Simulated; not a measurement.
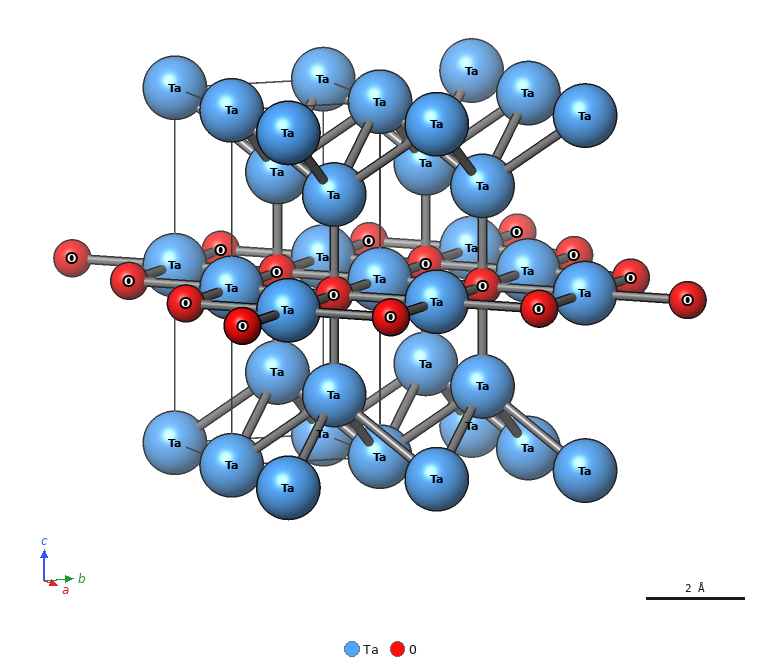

Fig. 1: The structure (ball-and-stick view of the cell of the calculation, repeated 2 × 2 × 1, seen slightly off an axis; bonded neighbours outside the cell are drawn too). An atom can appear more than once, as a periodic image.

## Single-point calculation, with input and output: Ta$_{4}$O

The run: single-point calculation of Ta$_{4}$O (P4/mmm, 5 atoms in the cell). Method and program: DFT r2SCAN, scalar-relativistic, plane waves, PAW, no spin polarisation.

The structure derives from a Materials Project entry.

Input file:
```yaml
crystal:
  lattice:
    - [3.2425491528, 0.0, 0.0]
    - [0.0, 3.2425491528, 0.0]
    - [0.0, 0.0, 7.3320893678]
  atoms:
    - { symbol: Ta, position: [0.0, 0.0, 0.5] }
    - { symbol: Ta, position: [0.5, 0.5, 0.7824173299] }
    - { symbol: Ta, position: [0.5, 0.5, 0.2175826701] }
    - { symbol: Ta, position: [0.0, 0.0, 0.0] }
    - { symbol: O, position: [0.5, 0.5, 0.5] }
basis:
  ecutwfc: 500
kpoints:
  mp_grid: { grid: [16, 16, 8] }
hamiltonian:
  xc: r2scan
scf:
  occupations: { method: gaussian, width: 0.15 }
output:
  forces: true
  stress: true
  eigenvalues: true
  write_density: true
  write_potential: true
  elf: true
  volumetric_format: npy
```

Hardware: 1 thread of Intel Xeon @ 2.50GHz (Skylake/Cascade Lake), 189 GiB of memory available, shared host.

Launch command:
```bash
dft run input.yaml --threads 1 --pin off --max-ram 2560MiB --backend cpu --events-out ev --progress --plain --runs-dir out
```

Output:
```
Engine: dft, x86_64-unknown-linux-gnu
Pseudopotentials: kind: paw
Pseudopotential: Ta, paw, valence charge 13, recommended cutoff 500 eV (meta_gga), Ta.paw
Pseudopotential: O, paw, valence charge 6, recommended cutoff 500 eV (meta_gga), O.paw
Functional definition: r2SCAN
  parameter k0 = 0.174
  parameter k1 = 0.065
  parameter a1 = 4.9479
  exchange = r2scan_x(k0 = k0, k1 = k1, a1 = a1)
  correlation = r2scan_c
Crystal: 5 atoms, lattice volume = 77.091 Å³
Basis set: ecut = 500 eV, 1951 PW (Γ), exchange–correlation on 96×96×216 points (64 copies of the dense FFT grid, shifted against one another)
Bands: 35, of which v1, the nominal top of the filled ones, is band 29 counted from 1 (28 counted from 0)
Symmetry: 16 space group operations
Space group: P4/mmm (ITA 123), of the structure as read, at distance tolerance 4.3e-5 Å
k-points: 225 of 2048
Non-local potential: Ta, projectors of the file, l = 0: 3, l = 1: 2, l = 2: 2, l = 3: 1
Non-local potential: O, projectors of the file, l = 0: 2, l = 1: 2, l = 2: 1
PAW form: soft (Blöchl's): semilocal exchange-correlation on the pseudo side does not see the compensation charge
PAW frozen core: Ta, regenerated for the run's functional (the file was generated under x = pbe(κ = 0.804, μ = 0.2195149727645171), c = pbe(β = 0.06672455060314922))
PAW frozen core: O, regenerated for the run's functional (the file was generated under x = pbe(κ = 0.804, μ = 0.2195149727645171), c = pbe(β = 0.06672455060314922))
PAW one-centre angular grid: Ta, 590 points (default); XC on 160 Gauss nodes
PAW one-centre angular grid: O, 302 points (default); XC on 160 Gauss nodes
Initial density: superposition of atomic densities (neutral atoms: chi_scale 0, normalization atom), corrected by the library's trained network
Initial wavefunctions: pseudopotential atomic-orbital guess
Functional: x = r2scan, c = r2scan; τ floored in thin density (d = 2e-4 eV/Å³)
SCF iter   1: F=—  HF=-40346.442357 eV  |F-HF|=—  |Δ(HF+E_count)|=         —  Δρ=1.22e-2  dr2=5.22e-1  dr2_τ=1.45e-1  ethr=1.77e-3  ⟨swp⟩=4.5  Hψ=31113  notcnv=0
preconditioner: auto → Kerker (q_TF=auto, 2.602 Å⁻¹)  [metal: Δε(μ)=0.003 eV  Ē_g=5.921 eV  σ=0.150 eV  W_gap=0.01  n_scr=26 (ndim 8)  ℏωp=20.7 eV  f_vac=0.000  D(μ)=1.77/eV (n_scr^D=8)]
SCF iter   2: F=—  HF=-40346.536815 eV  |F-HF|=—  |Δ(HF+E_count)|=   9.45e-2  Δρ=7.44e-3  dr2=8.97e-2  dr2_τ=5.42e-3  ethr=9.00e-4  ⟨swp⟩=1.1  Hψ=9693  notcnv=0  defer=6
SCF iter   3: F=—  HF=-40346.538059 eV  |F-HF|=—  |Δ(HF+E_count)|=   1.24e-3  Δρ=3.30e-3  dr2=2.83e-2  dr2_τ=1.69e-3  ethr=1.55e-4  ⟨swp⟩=2.1  Hψ=8896  notcnv=0  defer=7
SCF iter   4: F=—  HF=-40346.536638 eV  |F-HF|=—  |Δ(HF+E_count)|=   1.42e-3  Δρ=8.85e-4  dr2=1.45e-3  dr2_τ=1.71e-4  ethr=4.88e-5  ⟨swp⟩=2.2  Hψ=10357  notcnv=0  defer=7
SCF iter   5: F=—  HF=-40346.536597 eV  |F-HF|=—  |Δ(HF+E_count)|=   4.06e-5  Δρ=4.22e-4  dr2=1.22e-4  dr2_τ=9.39e-6  ethr=2.49e-6  ⟨swp⟩=2.2  Hψ=10719  notcnv=0  defer=7
SCF iter   6: F=—  HF=-40346.536613 eV  |F-HF|=—  |Δ(HF+E_count)|=   1.62e-5  Δρ=1.28e-4  dr2=1.18e-5  dr2_τ=1.84e-6  ethr=2.11e-7  ⟨swp⟩=2.0  Hψ=12838  notcnv=0  defer=7
SCF iter   7: F=—  HF=-40346.536618 eV  |F-HF|=—  |Δ(HF+E_count)|=   4.89e-6  Δρ=2.58e-5  dr2=8.03e-7  dr2_τ=1.85e-7  ethr=2.03e-8  ⟨swp⟩=2.0  Hψ=10663  notcnv=0  defer=82
SCF iter   8: F=—  HF=-40346.536618 eV  |F-HF|=—  |Δ(HF+E_count)|=   2.86e-8  Δρ=9.57e-6  dr2=1.45e-7  dr2_τ=1.69e-8  ethr=1.72e-10  ⟨swp⟩=14.4  Hψ=57001  notcnv=0
SCF iter   9: F=-40346.536618 eV  HF=-40346.536618 eV  |F-HF|=1.73e-9  |Δ(HF+E_count)|=   1.84e-8  Δρ=2.35e-6  dr2=4.22e-9  dr2_τ=3.73e-10  ethr=1.72e-10  ⟨swp⟩=8.4  Hψ=46612  notcnv=0
SCF 1 converged in 9 iterations: F = -40346.536618 eV  dr2 = 4.22e-9
  greatest PAW one-centre occupation: 0.998 electrons in one spin orbital (limit 2), on the Ta atom at site 3 (counted from 0), in its partial waves of l = 0
```

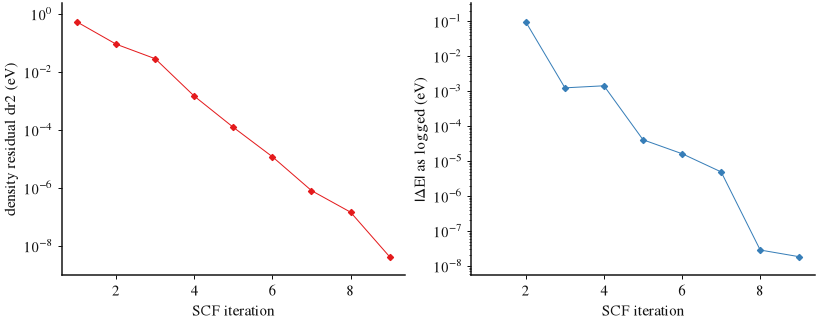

Fig. 2: Convergence of the self-consistent field: density residual dr2 and size of the energy change against the SCF iteration. The residual falls at every step.

```
SCF converged after 9 iterations
Free energy (F): -40346.536618 eV
Harris-Foulkes:  -40346.536618 eV  (|F-HF|=1.73e-9)
Internal energy: -40346.515623 eV  (E = F + TS)
E sigma→0 (E₀):  -40346.526121 eV
Entropy (-TS):   -0.020995 eV (-4.199 meV/atom)
Fermi energy:    19.108727 eV
--- Per-component energies (eV) ---
  E_band       = -447.669039
  E_kinetic    = 1648.877992
  E_local      = -2476.852797  (includes V_loc(G=0)·N_el)
  E_nonlocal   = 107.265657
  E_hartree    = 868.089469
  E_xc         = -892.041438
  E_vxc        = -994.767312  (∫ρ·V_xc dr)
  E_paw        = -33852.648401  (= ΣΔE_a)
  E_vpaw       = -519.702351  (= ΣTr[D̂ρ^β])
  E_aug_tail   = 0.001374  (compensation charges beyond the density's cutoff)
  E_vtau       = 51.330239  (kinetic-family band-sum trace: ∫τ·v_τ [+ j·A + Jᵃ·Aᵃ] dr)
  E_ewald      = -5746.150416
  E_core_change = -3.057062  (= ΣΔE_core)
  E_smearing   = -0.020995  (= −TS)
  E_closure    = 0.000000  (closes the sum)
  Σ components = -40346.536618   (vs F -40346.536618, Δ=0.00e0)
--- Forces (eV/Å), atoms counted from 1 ---
  atom   1  Ta    -0.00000000     0.00000000     0.00000000
  atom   2  Ta     0.00000000     0.00000000     0.00444079
  atom   3  Ta     0.00000000     0.00000000    -0.00444079
  atom   4  Ta    -0.00000000     0.00000000     0.00000000
  atom   5  O      0.00000000     0.00000000     0.00000000
  max |Σ_I F_I| component: 1.87e-29 eV/Å
--- Stress (GPa, compression-positive) ---
        0.001039       0.000000       0.000000
        0.000000       0.001039       0.000000
        0.000000       0.000000       0.128971
  P = ⅓ Tr σ = 0.0437 GPa (0.437 kbar)
--- Band table (eV; the first three rows and the last of 225) ---
  k-point 0: bands = ["-51.6821", "-50.4898", "-50.4714", "-49.6304", "-17.6410", "-17.6410", "-17.2866", "-16.7199", "-16.5599", "-16.3479", "-16.3479", "-16.2005", "-16.2005", "-15.5797", "-15.2733", "-15.2733", "-4.5535", "10.3217", "11.2303", "11.6673", "11.6673", "14.4282", "14.6231", "14.6646", "16.4352", "17.4489", "18.6327", "18.6327", "19.2576", "19.7655", "20.1555", "20.1555", "20.7328", "20.9107", "20.9107"]
  k-point 1: bands = ["-51.6821", "-50.4899", "-50.4714", "-49.6305", "-17.6410", "-17.6410", "-17.2883", "-16.7158", "-16.5596", "-16.3494", "-16.3494", "-16.1990", "-16.1990", "-15.5832", "-15.2734", "-15.2734", "-4.5505", "10.1930", "11.3970", "11.6680", "11.6680", "14.1801", "14.6601", "14.8539", "16.2389", "17.6680", "18.6188", "18.6188", "19.3328", "19.7943", "20.0796", "20.0796", "20.8131", "20.8905", "21.0634"]
  k-point 2: bands = ["-51.6821", "-50.4901", "-50.4712", "-49.6304", "-17.6408", "-17.6408", "-17.2923", "-16.7059", "-16.5587", "-16.3527", "-16.3527", "-16.1956", "-16.1956", "-15.5915", "-15.2737", "-15.2737", "-4.5431", "9.9675", "11.6697", "11.6697", "11.7492", "13.7642", "14.7704", "15.1050", "15.8782", "18.0787", "18.5848", "18.5848", "19.4873", "19.8795", "19.9604", "19.9604", "20.6768", "21.0535", "21.3905"]
  k-point 224: bands = ["-51.6594", "-50.4561", "-50.4495", "-49.6203", "-17.8909", "-17.8909", "-17.1578", "-16.7168", "-16.7168", "-16.5923", "-16.5141", "-16.4149", "-16.4149", "-15.6836", "-15.3902", "-15.3902", "-4.3176", "10.4688", "10.7088", "10.7088", "15.1703", "15.5416", "15.6150", "15.6150", "16.1720", "17.2815", "17.2815", "18.9948", "18.9948", "21.0900", "21.1185", "21.1185", "22.3927", "22.4081", "23.9500"]
```

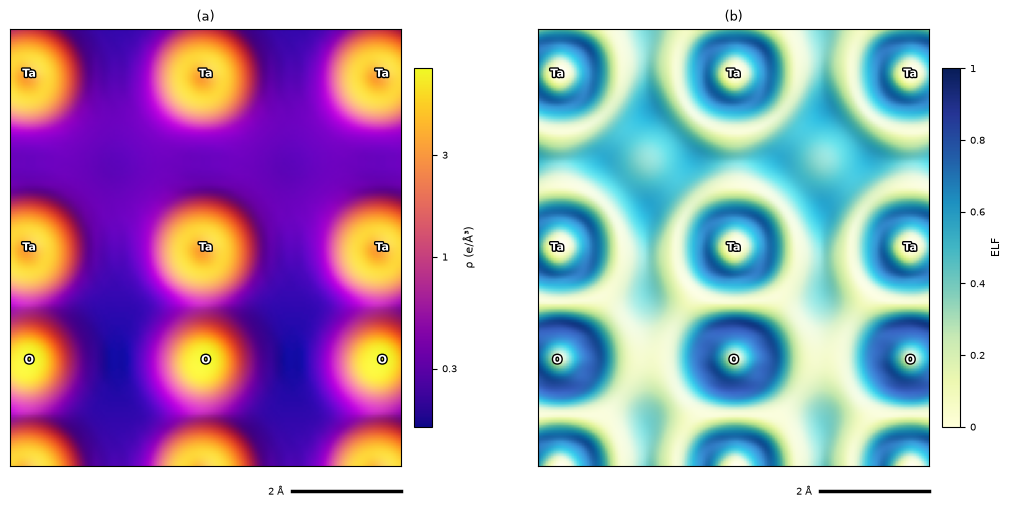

Fig. 3: (a) valence pseudo-density; (b) ELF on the (010) plane of the conventional cell. Atoms in the plane: Ta and O. Ta–O (2.07 Å): the density is about 0.66 e/Å³ at the midpoint; the ELF peaks at about 0.85 in the valence shell of O, 0.6 Å from its nucleus, and drops to about 0.10 between the two atoms (no shared pair; the contact is polar). Away from the nuclei the density in this plane falls to 0.16 e/Å³ at its lowest.5. The strong features right at Ta lie inside the PAW spheres (semicore, d or f shells) and say nothing about bonding. In a PAW calculation such maps are meaningful between the atoms, not at the nuclei.

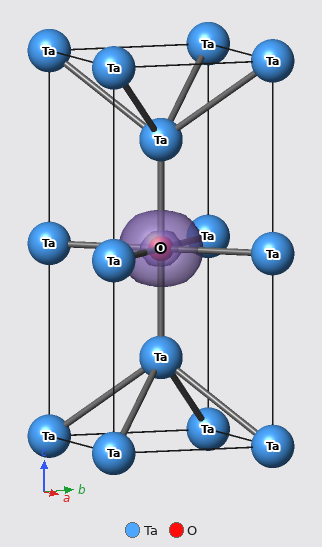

Fig. 4: Isosurface of the ELF at 0.7 (purple), seen slightly off an axis. Core shells and regions of very low density are left out. Sticks mark near contacts. The outline is the cell set on symmetry axes. Profiles from the grid: Ta–O (2.07 Å): the ELF peaks at about 0.85 in the valence shell of O, 0.6 Å from its nucleus, and drops to about 0.10 between the two atoms; no shared pair; the contact is polar. Ta–Ta (2.79 Å): the ELF is about 0.30 at the midpoint; no shared electron pair.

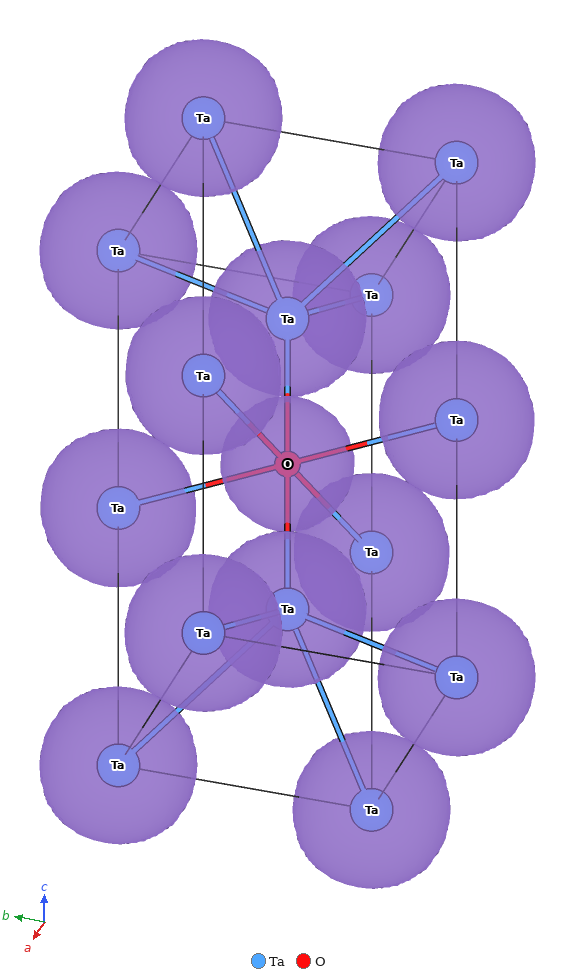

Fig. 5: Isosurface of the valence charge density (pseudo) at 0.8 e/Å³ (purple), seen at an oblique angle. Sticks mark near contacts. The outline is the cell set on symmetry axes. At this value the density breaks into separate islands; it holds about 65 % of the electrons treated as valence (semicore included). It is pinched off along the Ta–O (2.07 Å), Ta–Ta (2.79 Å) and Ta–O (2.29 Å) contacts. On the grid the lowest density along these lines, outside the cores, is 0.64 e/Å³ (Ta–O, 2.07 Å), 0.34 e/Å³ (Ta–Ta, 2.79 Å) and 0.34 e/Å³ (Ta–O, 2.29 Å).

Key numbers:

```tsv
quantity	value
outcome	converged
space group (tolerance 0.01 Å)	P4/mmm (123)
electrons treated	58
free energy	−40346.5366 eV
Fermi energy	19.109 eV
gap on the k-point mesh	none (metallic)
pressure	0.04 GPa
largest force (length of the vector)	0.004 eV/Å
wall time	3.1 min
peak memory	0.87 GiB
```

Remarks:

Spin–orbit coupling is left out, which matters for Ta.
